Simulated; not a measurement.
# Al2O3 (R-3c): Ni_Al, q = +1

Aim: the structure, spin and electronic states of Ni_Al in Al2O3 (R-3c) with charge +1. The model is a cell of 80 host atoms with 1 Al taken out and 1 Ni put in.

Method: plane-wave PAW DFT, PBEsol; relaxation and single points of a defect supercell at fixed charge in a uniform background.

## 1. Set-up

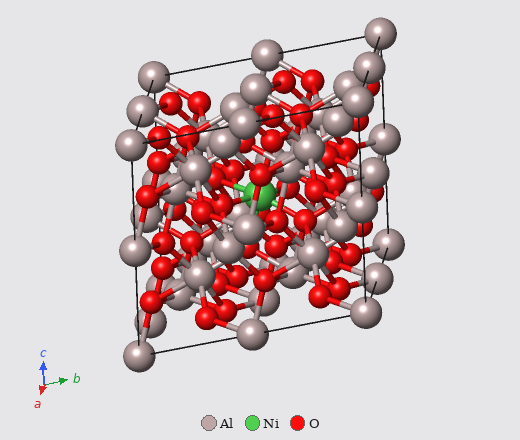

Start, viewed slightly off an axis; aluminium light grey, nickel green, oxygen red. Bonds to atoms that aren't drawn are left out. Some periodic images of atoms are drawn too.

The cell holds 80 atoms: 31 Al, 1 Ni and 48 O. Cell: a = 10.278 Å, b = 10.278 Å, c = 10.278 Å, α = 55.3°, β = 55.3°, γ = 55.3°. It derives from Al2O3 (space group R-3c). Nearest the centre at fractional (0.426, 0.426, 0.426): Ni2 at 0.00 Å, O49 at 1.86 Å, O20 at 1.86 Å, O26 at 1.86 Å, O47 at 1.97 Å, O25 at 1.97 Å, O18 at 1.97 Å, Al1 at 2.66 Å. The cell carries charge +1.

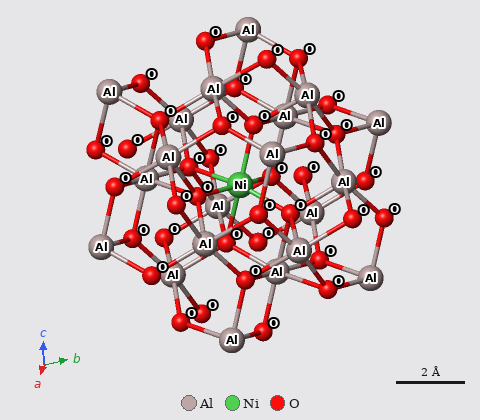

The atoms within 5 Å of the centre.

Screening for the image-charge correction: ε∞ = (3.29, 3.29, 3.26), ε0 = (9.66, 9.66, 11.75), from a response run on this crystal (DFPT, PBEsol) at that run's own cell.

The cell's shortest repeat is 9.5 Å.

Spin is on, and the cell's moment is fixed at 2 μB.

## 2. Geometry, PBEsol

Random displacements of about 0.05 Å break the site symmetry at the start, so that the relaxation can reach a distorted minimum if there is one. Forces are taken at one point at (¼, ¼, ¼). The cell holds 1 electron fewer than the neutral one, with a uniform background that keeps it neutral on the whole. The moment is locked at 2 μB to get this spin state; other moments, where tried, are runs of their own.

qp1_M2.relax/input.yaml reads:

```yaml
crystal:
  lattice:
    - [4.77330533, 2.75586912, 8.67524507]
    - [-4.77330533, 2.75586912, 8.67524507]
    - [0.0, -5.51173823, 8.67524507]
  atoms:
    - { symbol: Al, position: [0.3239766, 0.3239766, 0.3239766] }
    - { symbol: Ni, position: [0.4260234, 0.4260234, 0.4260234], spin: 2.0 }
    - { symbol: Al, position: [0.0739766, 0.0739766, 0.0739766] }
    - { symbol: Al, position: [0.1760234, 0.1760234, 0.1760234] }
    - { symbol: O, position: [0.22208415, 0.02791585, 0.375] }
    - { symbol: O, position: [0.47208415, 0.125, 0.27791585] }
    - { symbol: O, position: [0.02791585, 0.375, 0.22208415] }
    - { symbol: O, position: [0.375, 0.22208415, 0.02791585] }
    - { symbol: O, position: [0.125, 0.27791585, 0.47208415] }
    - { symbol: O, position: [0.27791585, 0.47208415, 0.125] }
    - { symbol: Al, position: [0.3239766, 0.3239766, 0.8239766] }
    - { symbol: Al, position: [0.4260234, 0.4260234, 0.9260234] }
    - { symbol: Al, position: [0.0739766, 0.0739766, 0.5739766] }
    - { symbol: Al, position: [0.1760234, 0.1760234, 0.6760234] }
    - { symbol: O, position: [0.22208415, 0.02791585, 0.875] }
    - { symbol: O, position: [0.47208415, 0.125, 0.77791585] }
    - { symbol: O, position: [0.02791585, 0.375, 0.72208415] }
    - { symbol: O, position: [0.375, 0.22208415, 0.52791585] }
    - { symbol: O, position: [0.125, 0.27791585, 0.97208415] }
    - { symbol: O, position: [0.27791585, 0.47208415, 0.625] }
    - { symbol: Al, position: [0.3239766, 0.8239766, 0.3239766] }
    - { symbol: Al, position: [0.4260234, 0.9260234, 0.4260234] }
    - { symbol: Al, position: [0.0739766, 0.5739766, 0.0739766] }
    - { symbol: Al, position: [0.1760234, 0.6760234, 0.1760234] }
    - { symbol: O, position: [0.22208415, 0.52791585, 0.375] }
    - { symbol: O, position: [0.47208415, 0.625, 0.27791585] }
    - { symbol: O, position: [0.02791585, 0.875, 0.22208415] }
    - { symbol: O, position: [0.375, 0.72208415, 0.02791585] }
    - { symbol: O, position: [0.125, 0.77791585, 0.47208415] }
    - { symbol: O, position: [0.27791585, 0.97208415, 0.125] }
    - { symbol: Al, position: [0.3239766, 0.8239766, 0.8239766] }
    - { symbol: Al, position: [0.4260234, 0.9260234, 0.9260234] }
    - { symbol: Al, position: [0.0739766, 0.5739766, 0.5739766] }
    - { symbol: Al, position: [0.1760234, 0.6760234, 0.6760234] }
    - { symbol: O, position: [0.22208415, 0.52791585, 0.875] }
    - { symbol: O, position: [0.47208415, 0.625, 0.77791585] }
    - { symbol: O, position: [0.02791585, 0.875, 0.72208415] }
    - { symbol: O, position: [0.375, 0.72208415, 0.52791585] }
    - { symbol: O, position: [0.125, 0.77791585, 0.97208415] }
    - { symbol: O, position: [0.27791585, 0.97208415, 0.625] }
    - { symbol: Al, position: [0.8239766, 0.3239766, 0.3239766] }
    - { symbol: Al, position: [0.9260234, 0.4260234, 0.4260234] }
    - { symbol: Al, position: [0.5739766, 0.0739766, 0.0739766] }
    - { symbol: Al, position: [0.6760234, 0.1760234, 0.1760234] }
    - { symbol: O, position: [0.72208415, 0.02791585, 0.375] }
    - { symbol: O, position: [0.97208415, 0.125, 0.27791585] }
    - { symbol: O, position: [0.52791585, 0.375, 0.22208415] }
    - { symbol: O, position: [0.875, 0.22208415, 0.02791585] }
    - { symbol: O, position: [0.625, 0.27791585, 0.47208415] }
    - { symbol: O, position: [0.77791585, 0.47208415, 0.125] }
    - { symbol: Al, position: [0.8239766, 0.3239766, 0.8239766] }
    - { symbol: Al, position: [0.9260234, 0.4260234, 0.9260234] }
    - { symbol: Al, position: [0.5739766, 0.0739766, 0.5739766] }
    - { symbol: Al, position: [0.6760234, 0.1760234, 0.6760234] }
    - { symbol: O, position: [0.72208415, 0.02791585, 0.875] }
    - { symbol: O, position: [0.97208415, 0.125, 0.77791585] }
    - { symbol: O, position: [0.52791585, 0.375, 0.72208415] }
    - { symbol: O, position: [0.875, 0.22208415, 0.52791585] }
    - { symbol: O, position: [0.625, 0.27791585, 0.97208415] }
    - { symbol: O, position: [0.77791585, 0.47208415, 0.625] }
    - { symbol: Al, position: [0.8239766, 0.8239766, 0.3239766] }
    - { symbol: Al, position: [0.9260234, 0.9260234, 0.4260234] }
    - { symbol: Al, position: [0.5739766, 0.5739766, 0.0739766] }
    - { symbol: Al, position: [0.6760234, 0.6760234, 0.1760234] }
    - { symbol: O, position: [0.72208415, 0.52791585, 0.375] }
    - { symbol: O, position: [0.97208415, 0.625, 0.27791585] }
    - { symbol: O, position: [0.52791585, 0.875, 0.22208415] }
    - { symbol: O, position: [0.875, 0.72208415, 0.02791585] }
    - { symbol: O, position: [0.625, 0.77791585, 0.47208415] }
    - { symbol: O, position: [0.77791585, 0.97208415, 0.125] }
    - { symbol: Al, position: [0.8239766, 0.8239766, 0.8239766] }
    - { symbol: Al, position: [0.9260234, 0.9260234, 0.9260234] }
    - { symbol: Al, position: [0.5739766, 0.5739766, 0.5739766] }
    - { symbol: Al, position: [0.6760234, 0.6760234, 0.6760234] }
    - { symbol: O, position: [0.72208415, 0.52791585, 0.875] }
    - { symbol: O, position: [0.97208415, 0.625, 0.77791585] }
    - { symbol: O, position: [0.52791585, 0.875, 0.72208415] }
    - { symbol: O, position: [0.875, 0.72208415, 0.52791585] }
    - { symbol: O, position: [0.625, 0.77791585, 0.97208415] }
    - { symbol: O, position: [0.77791585, 0.97208415, 0.625] }
  host:
    repeats: [2, 2, 2]
    atoms:
      - { symbol: Al, position: [0.6479532, 0.6479532, 0.6479532] }
      - { symbol: Al, position: [0.8520468, 0.8520468, 0.8520468] }
      # ... 8 more atoms of the perfect host
total_charge: 1
basis:
  ecutwfc: 420
  xc_grid: 2
hamiltonian:
  xc: pbesol
  pseudopotentials: { kind: paw, paw: { folder: soft_1 }, xc_functional: pbe }
kpoints:
  mp_grid: { grid: [1, 1, 1], shift: [0.25, 0.25, 0.25] }
magnetization:
  spin_polarized: true
  initial_magnetization: 2
  spin_locking: { lock_magnetization: hard }
scf:
  occupations: { method: fixed }
  max_iter: 80
output:
  forces: true
  charged_corrections:
    epsilon: [3.29, 3.29, 3.26]
    static_epsilon: [9.66, 9.66, 11.75]
    defect_position: [0.426023, 0.426023, 0.426023]
relax:
  f_tol: 0.02
  max_steps: 80
  random_displacement: { amplitude: 0.05, seed: 1795 }
checkpoint:
  write: "../qp1_M2.relax.run"
  compress: false
  write_wavefunctions: true
  write_every: 100000
```

Run with:

```
$ dft run input.yaml --threads 4 --pin off --max-ram 15073MiB --backend cpu --events-out ev --progress --plain --runs-dir out
```

Numbers of over 12 decimals in the logs are rounded to 6 here.

The program printed:

```text
[... repeated set-up lines and file paths are left out, and long positions are rounded to six places ...]
Engine: dft, aarch64-unknown-linux-gnu
Pseudopotentials: kind: paw
Pseudopotential: Al, paw, valence charge 3, recommended cutoff 420 eV (normal), soft_1/Al.paw
Pseudopotential: Ni, paw, valence charge 18, recommended cutoff 420 eV (normal), soft_1/Ni.paw
Pseudopotential: O, paw, valence charge 6, recommended cutoff 420 eV (normal), soft_1/O.paw
Functional definition: PBEsol
  exchange = pbesol_x
  correlation = pbesol_c
Crystal: 80 atoms, lattice volume = 684.717 Å³
Basis set: ecut = 420 eV, 13355 PW (Γ), exchange–correlation on 144×144×144 points (8 copies of the dense FFT grid, shifted against one another)
Bands: 280, of which v1, the nominal top of the filled ones, is band 199 counted from 1 (198 counted from 0)
Symmetry: 1 space group operations
k-points: 1
Non-local potential: Al, projectors of the file, l = 0: 2, l = 1: 2, l = 2: 1
Non-local potential: Ni, projectors of the file, l = 0: 3, l = 1: 2, l = 2: 3, l = 3: 1
Non-local potential: O, projectors of the file, l = 0: 2, l = 1: 2, l = 2: 1
PAW form: soft (Blöchl's): semilocal exchange-correlation on the pseudo side does not see the compensation charge
PAW frozen core: Al, regenerated for the run's functional, and the local potential with it (the file was generated under x = pbe(κ = 0.804, μ = 0.219515), c = pbe(β = 0.066725))
PAW frozen core: Ni, regenerated for the run's functional, and the local potential with it (the file was generated under x = pbe(κ = 0.804, μ = 0.219515), c = pbe(β = 0.066725))
PAW frozen core: O, regenerated for the run's functional, and the local potential with it (the file was generated under x = pbe(κ = 0.804, μ = 0.219515), c = pbe(β = 0.066725))
PAW one-centre angular grid: Al, 110 points (default); XC on 64 Gauss nodes
PAW one-centre angular grid: Ni, 590 points (default); XC on 64 Gauss nodes
PAW one-centre angular grid: O, 110 points (default); XC on 64 Gauss nodes
Initial density: superposition of atomic densities (chi_scale 0.1, normalization cell, long waves kept (reshape's long-wave potential 0.53 eV rms))
Starting moments: Σ|m| = 2 μB on 1 of 80 sites
Initial wavefunctions: pseudopotential atomic-orbital guess
Functional: x = pbesol(κ = 0.804, μ = 0.123457), c = pbesol(β = 0.046)
SCF iter   1: F=—  HF=-49161.416785 eV  |F-HF|=—  |Δ(HF+E_count)|=         —  Δρ=1.19e-1 (↑6.79e-2 ↓1.19e-1)  dr2=2.38e2  dr2_m=8.35e0  M=2.000 μB ∫|m|=2.094 μB  β_m=0.30  ethr=3.10e-3  ⟨swp⟩=4.5  Hψ=1683  notcnv=0  defer=156
preconditioner: auto → Resta (q_TF=auto, 2.492 Å⁻¹)  ε∞=3.4  [insulator: Δε(μ)=0.040 eV  Ē_g=18.168 eV  n_scr=174 (ndim 8)  ℏωp=28.0 eV  f_vac=0.000  ε∞_Penn≈3.4]
spin=Collinear: Resta preconditioning applied to the charge; magnetization (m = ρ↑ − ρ↓) channel mixes plain (no charge-response kernel on spin).
SCF iter   2: F=—  HF=-49121.667792 eV  |F-HF|=—  |Δ(HF+E_count)|=    3.97e1  Δρ=5.44e-2 (↑4.39e-2 ↓5.44e-2)  dr2=4.89e1  dr2_m=6.20e-1  M=2.000 μB ∫|m|=2.142 μB  β_m=0.29  ethr=3.10e-3  ⟨swp⟩=4.0  Hψ=1392  notcnv=0  defer=157
SCF iter   3: F=—  HF=-49115.556324 eV  |F-HF|=—  |Δ(HF+E_count)|=    6.11e0  Δρ=4.61e-2 (↑2.42e-2 ↓4.61e-2)  dr2=2.96e1  dr2_m=1.81e0  M=2.000 μB ∫|m|=2.100 μB  β_m=0.32  ethr=3.10e-3  ⟨swp⟩=5.0  Hψ=987  notcnv=0  defer=157
SCF iter   4: F=—  HF=-49111.848893 eV  |F-HF|=—  |Δ(HF+E_count)|=    3.71e0  Δρ=3.26e-2 (↑2.12e-2 ↓3.26e-2)  dr2=1.23e1  dr2_m=6.25e-1  M=2.000 μB ∫|m|=2.145 μB  β_m=0.30  ethr=3.10e-3  ⟨swp⟩=3.0  Hψ=931  notcnv=0  defer=157
SCF iter   5: F=—  HF=-49111.117810 eV  |F-HF|=—  |Δ(HF+E_count)|=   7.31e-1  Δρ=2.33e-2 (↑1.58e-2 ↓2.33e-2)  dr2=5.89e0  dr2_m=4.72e-1  M=2.000 μB ∫|m|=2.111 μB  β_m=0.40  ethr=3.10e-3  ⟨swp⟩=2.0  Hψ=495  notcnv=0  defer=155
SCF iter   6: F=—  HF=-49111.092531 eV  |F-HF|=—  |Δ(HF+E_count)|=   2.53e-2  Δρ=1.61e-2 (↑1.37e-2 ↓1.61e-2)  dr2=2.75e0  dr2_m=6.49e-1  M=2.000 μB ∫|m|=2.139 μB  β_m=0.36  ethr=1.48e-3  ⟨swp⟩=2.5  Hψ=696  notcnv=0  defer=157
SCF iter   7: F=—  HF=-49110.999671 eV  |F-HF|=—  |Δ(HF+E_count)|=   9.29e-2  Δρ=1.28e-2 (↑1.28e-2 ↓1.20e-2)  dr2=1.86e0  dr2_m=3.10e-1  M=2.000 μB ∫|m|=2.147 μB  β_m=0.31  ethr=6.92e-4  ⟨swp⟩=2.0  Hψ=494  notcnv=0  defer=157
SCF iter   8: F=—  HF=-49110.908467 eV  |F-HF|=—  |Δ(HF+E_count)|=   9.12e-2  Δρ=1.06e-2 (↑1.06e-2 ↓6.00e-3)  dr2=4.65e-1  dr2_m=2.17e-1  M=2.000 μB ∫|m|=2.099 μB  β_m=0.56  ethr=4.67e-4  ⟨swp⟩=2.0  Hψ=409  notcnv=0  defer=157
SCF iter   9: F=—  HF=-49110.921404 eV  |F-HF|=—  |Δ(HF+E_count)|=   1.29e-2  Δρ=1.39e-2 (↑7.61e-3 ↓1.39e-2)  dr2=1.87e0  dr2_m=3.74e-1  M=2.000 μB ∫|m|=2.136 μB  β_m=0.46  ethr=1.17e-4  ⟨swp⟩=3.0  Hψ=808  notcnv=0  defer=158  recentre
SCF iter  10: F=—  HF=-49110.866899 eV  |F-HF|=—  |Δ(HF+E_count)|=   5.45e-2  Δρ=4.98e-3 (↑4.98e-3 ↓3.58e-3)  dr2=1.48e-1  dr2_m=5.68e-2  M=2.000 μB ∫|m|=2.139 μB  β_m=0.40  ethr=1.17e-4  ⟨swp⟩=2.0  Hψ=410  notcnv=0  defer=158
SCF iter  11: F=—  HF=-49110.873943 eV  |F-HF|=—  |Δ(HF+E_count)|=   7.04e-3  Δρ=7.74e-3 (↑7.74e-3 ↓4.51e-3)  dr2=3.48e-1  dr2_m=1.10e-1  M=2.000 μB ∫|m|=2.113 μB  β_m=0.35  ethr=3.71e-5  ⟨swp⟩=2.0  Hψ=579  notcnv=0  defer=158
[...]
relax step   6: F+E_penalty+E_count = -49112.83050794 eV  Δ(F+E_penalty+E_count) = -8.350e-2 eV  max|allowed force component| = 4.545e-1 eV/Å  Δτ_max = 0.0637 Å  (16 SCF iters, accepted)
relax step   7: F+E_penalty+E_count = -49112.89750915 eV  Δ(F+E_penalty+E_count) = -6.700e-2 eV  max|allowed force component| = 2.331e-1 eV/Å  Δτ_max = 0.0414 Å  (8 SCF iters, dr2 threshold 2.10e-5 eV, accepted)
relax step   8: F+E_penalty+E_count = -49112.74451969 eV  Δ(F+E_penalty+E_count) = +1.530e-1 eV  max|allowed force component| = 9.197e-1 eV/Å  Δτ_max = 0.1500 Å  (10 SCF iters, dr2 threshold 1.43e-5 eV, rejected (line search))
relax step   9: F+E_penalty+E_count = -49112.90038570 eV  Δ(F+E_penalty+E_count) = -2.877e-3 eV  max|allowed force component| = 2.538e-1 eV/Å  Δτ_max = 0.0423 Å  (13 SCF iters, accepted)
relax step  10: F+E_penalty+E_count = -49112.91908289 eV  Δ(F+E_penalty+E_count) = -1.870e-2 eV  max|allowed force component| = 1.755e-2 eV/Å  Δτ_max = 0.0195 Å  (7 SCF iters, dr2 threshold 1.70e-5 eV, accepted)
relax step  11: F+E_penalty+E_count = -49112.91908501 eV  Δ(F+E_penalty+E_count) = -2.119e-6 eV  max|allowed force component| = 1.774e-2 eV/Å  Δτ_max = 0.0000 Å  (5 SCF iters, accepted)
[...]
relax step  12: F+E_penalty+E_count = -49112.91928606 eV  Δ(F+E_penalty+E_count) = -2.011e-4 eV  max|allowed force component| = 1.304e-2 eV/Å  Δτ_max = 0.0019 Å  (8 SCF iters, accepted)
NSCF: frozen V_eff on 1 k-points
the band table was solved once a step of the walk had ended and its energy, with any forces and stress, was formed, with the checks that follow a solve (2860 applications of the Hamiltonian). They found nothing against the state; [...]
SCF converged after 8 iterations
Stability checked in part: among states of this total moment the steps that led to this state did not find it unstable. No probe was made; neither looks for a lower state of another moment (fixed_total_moment; see scf.lower_state_search)
Magnetization: 2.0000 μB (200.0000 up, 198.0000 down)
Absolute magnetization: 2.2283 μB (∫|ρ↑−ρ↓|, with the PAW one-centre terms)
Spin contamination: 0.0161 ħ² per cell (⟨S²⟩ above its minimum at these occupations)
Per-site moments (μB) at R_I (Å): [(-0.00023796, 0.761694), (1.064672, 0.771973), (5.811219501980786e-5, 0.766819), [... 77 left out ...]
Free energy (F): -49112.919286 eV
Harris-Foulkes:  -49112.919286 eV  (|F-HF|=1.12e-8)
Internal energy: -49112.919286 eV  (E = F + TS)
E sigma→0 (E₀):  -49112.919286 eV
Fermi energy:    8.149852 (↑ 8.539019, ↓ 7.624061) eV
--- Per-component energies (eV) ---
  E_band       = -9.583254
  E_kinetic    = 9372.454017
  E_local      = -21030.255531  (includes V_loc(G=0)·N_el)
  E_nonlocal   = 2697.976631
  E_hartree    = 8627.469325
  E_xc         = -4739.314896
  E_vxc        = -5510.251853  (∫ρ·V_xc dr)
  E_paw        = -23329.957587  (= ΣΔE_a)
  E_vpaw       = -2794.490672  (= ΣTr[D̂ρ^β])
  E_aug_tail   = 0.038846  (compensation charges beyond the density's cutoff)
  E_ewald      = -20713.814511
  E_core_change = 2.484420  (= ΣΔE_core)
  E_smearing   = -0.000000  (= −TS)
  E_closure    = -0.000000  (closes the sum)
  E_deformation_potential = 18.628271  (in the stress; not in F)
  Σ components = -49112.919286   (vs F -49112.919286, Δ=0.00e0)
--- Forces (eV/Å), atoms counted from 1 ---
  atom   1  Al    -0.00868397     0.00227664    -0.01304326
  atom   2  Ni     0.00529654     0.00019330     0.01159856
  [... 15 atoms left out ...]
  atom  18  O     -0.00732158     0.00330046     0.00669441
  [... 1 atom left out ...]
  atom  20  O     -0.00153120     0.00313618    -0.00031506
  [... 4 atoms left out ...]
  atom  25  O     -0.00411220     0.00226244    -0.00704856
  atom  26  O     -0.00639765    -0.01238320    -0.01146934
  [... 20 atoms left out ...]
  atom  47  O      0.00082006    -0.00220928    -0.00089602
  [... 1 atom left out ...]
  atom  49  O      0.01006059    -0.00192573     0.00223138
  [... 3 atoms left out ...]
  atom  53  Al     0.00699027     0.00037196     0.00372588
  [... 9 atoms left out ...]
  atom  63  Al     0.00406235     0.00065674    -0.00278359
  [... 17 atoms left out ...]
  max |Σ_I F_I| component: 3.43e-5 eV/Å
--- Charged-cell corrections in eV (Makov–Payne, q = +1.000 e, ε = [9.660, 9.660, 11.750]) ---
  F (periodic)     = -49112.919286  (uncorrected; the corrections below are reported, never added to it)
  E_corr1          = +0.228800  (monopole, q²α_M/2ε̄L, of the cell on which ε is isotropic)
  F Makov-Payne    = -49112.690486  (F + E_corr1; no measured alignment; for a localised charge, not one spread in a band: unchecked)
  no potential alignment in this run, which stands beside a crystal: run the host's input off dft write-host-input, and read the two finished runs by dft place-levels (neither reads a slab, a wire or a sheet, whose cell leaves a vacuum)
--- Band table (eV) ---
  k-point 0 ↑: bands = ["-96.5932", "-57.2408", "-57.2366", "-56.7388", [... 272 left out ...] "20.5404", "20.7479", "20.7657", "20.7838"]
  k-point 0 ↓: bands = ["-95.1970", "-56.0922", "-55.5439", "-55.5091", [... 272 left out ...] "20.5513", "20.7589", "20.7800", "20.7977"]
--- Relaxed structure (12 steps of the walk, 10 accepted, 0 SCFs on fresh bases) ---
  F+E_penalty+E_count = -49112.91928606 eV   max|allowed force component| = 1.304e-2 eV/Å
  atoms:
    - { symbol: Al, position: [0.321781, 0.322181, 0.324959] }
    - { symbol: Ni, position: [0.425663, 0.426226, 0.421738] }
    [... 15 atoms left out ...]
    - { symbol: O, position: [0.375332, 0.216500, 0.527868] }
    [... 1 atom left out ...]
    - { symbol: O, position: [0.278732, 0.470908, 0.623544] }
    [... 4 atoms left out ...]
    - { symbol: O, position: [0.216541, 0.525872, 0.376929] }
    - { symbol: O, position: [0.467648, 0.628744, 0.276565] }
    [... 20 atoms left out ...]
    - { symbol: O, position: [0.527212, 0.377794, 0.223118] }
    [... 1 atom left out ...]
    - { symbol: O, position: [0.627810, 0.275786, 0.472421] }
    [... 3 atoms left out ...]
    - { symbol: Al, position: [0.574165, 0.072439, 0.575467] }
    [... 9 atoms left out ...]
    - { symbol: Al, position: [0.577108, 0.576620, 0.070629] }
    [... 17 atoms left out ...]
```

It took 5.8 min on 4 threads of Arm Neoverse V1, shared host; peak memory 2.4 GiB; 23 min of CPU time.

Relaxation path:

```
step  energy less that of the first step (eV)  largest force component (eV/Å)
   1                                   0.0000                          1.6479
   2                                  -1.1901                          1.0022
   3                                  -1.2331                          1.8081
   4                                  -1.8797                          0.5770
   5                                  -1.7519                          0.9967
   6                                  -1.9632                          0.4545
   7                                  -2.0302                          0.2331
   8                                  -1.8772                          0.9197
   9                                  -2.0331                          0.2538
  10                                  -2.0518                          0.0176
  11                                  -2.0518                          0.0177
  12                                  -2.0520                          0.0130
```

Relaxation steps 5, 8 were tried and not accepted.

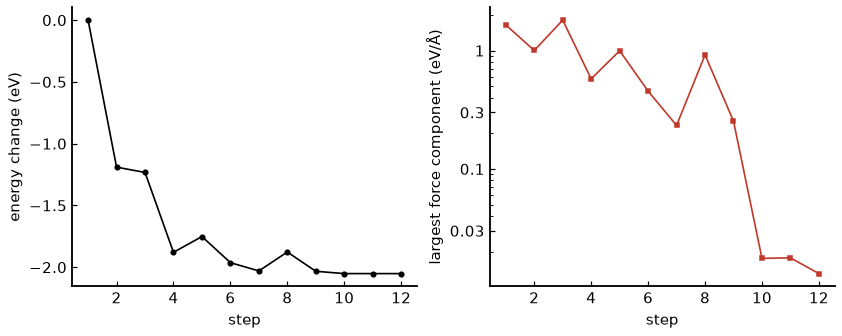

Energy and largest force along the relaxation.

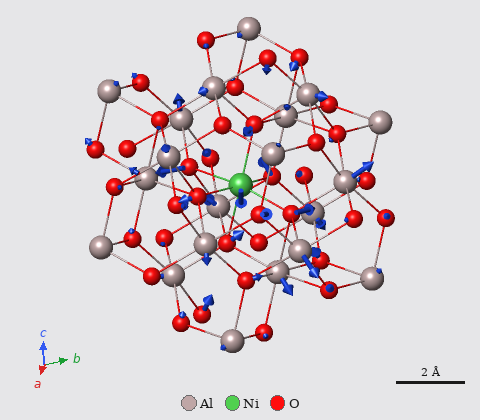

Displacements in the relaxation from the typed sites near the centre, exaggerated, the mean shift taken out; the longest in the cell stands for 0.07 Å.

The atoms that moved most (Å, from the sites as typed, ahead of the random displacement, the mean shift of all atoms taken out):

| atom | dx | dy | dz | length |
| --- | --- | --- | --- | --- |
| O25 | -0.017 | -0.034 | -0.055 | 0.067 |
| O18 | 0.028 | -0.017 | -0.052 | 0.062 |
| Al64 | 0.007 | 0.044 | 0.036 | 0.057 |
| Ni2 | -0.003 | 0.020 | -0.045 | 0.049 |
| O26 | -0.040 | 0.003 | -0.024 | 0.046 |
| Al21 | -0.032 | -0.005 | 0.027 | 0.043 |
| Al1 | -0.002 | -0.019 | -0.032 | 0.038 |
| O65 | -0.022 | 0.001 | -0.028 | 0.036 |

The largest force component ends at 0.0130 eV/Å, within the tolerance of 0.02 eV/Å. The energy fell by 2.05 eV, counted from the randomly displaced start.

Neighbours of Ni2 at the end:

```csv
atom,distance (Å)
O26,1.871
O20,1.878
O49,1.908
O47,1.910
O25,1.992
O18,2.014
Al1,2.644
Al63,2.800
Al33,2.808
Al53,2.819
```

[end of part 1 of 2]

[Logs are printed without paths, hosts, clocks, repeated set-up lines and the standing remarks that a program may print on its own settings, such as how far it seeks lower states.]

[Hosts, paths, dates, database ids (printed as entryN), source tags and the programs' standing remarks are cut or masked in the printed files.]

[A defect's name tells the site on which it was built; relaxed atoms can leave that site.]

[For some hosts the program warned that the k-mesh of the response run may be too coarse for force constants and the static dielectric constant; such warnings are not shown here.]
